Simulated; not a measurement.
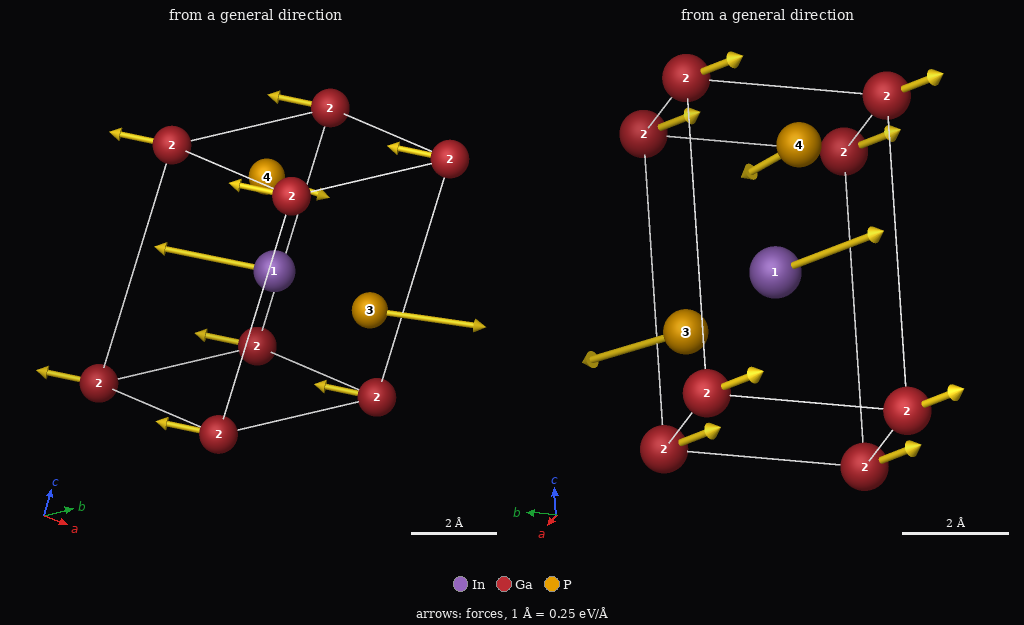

A spheres-only picture of a crystal structure, seen from two general directions. The wireframe shows the cell (the run's own, in a reduced setting). The arrows are the computed forces on the atoms.

System: InGaP2. Level of theory and settings: unnamed code, DFT PBEsol, scalar-relativistic, plane waves, PAW, 420 eV cutoff, k-points about 0.16 Å⁻¹ apart, Gaussian smearing of 0.05 eV, no spin polarisation.

> Would an optimiser stop at this geometry?

No. The atoms still feel forces of up to about 0.62 eV/Å, far above a usual threshold of 0.01 to 0.03 eV/Å.

> What is the average force on each element?

Mean magnitudes: about In 0.62 eV/Å, Ga 0.28 eV/Å, P 0.45 eV/Å.

The initial geometry was a structure listed in the Materials Project. The cell was then strained or its atoms displaced on purpose. It went into a calculation with the program.

Timing: the PBEsol single point behind this (4 atoms in its input) took 2.6 min of wall time on one thread of Arm Neoverse V1, with a peak memory of 0.98 GiB. The host was shared, and the program was a development build.
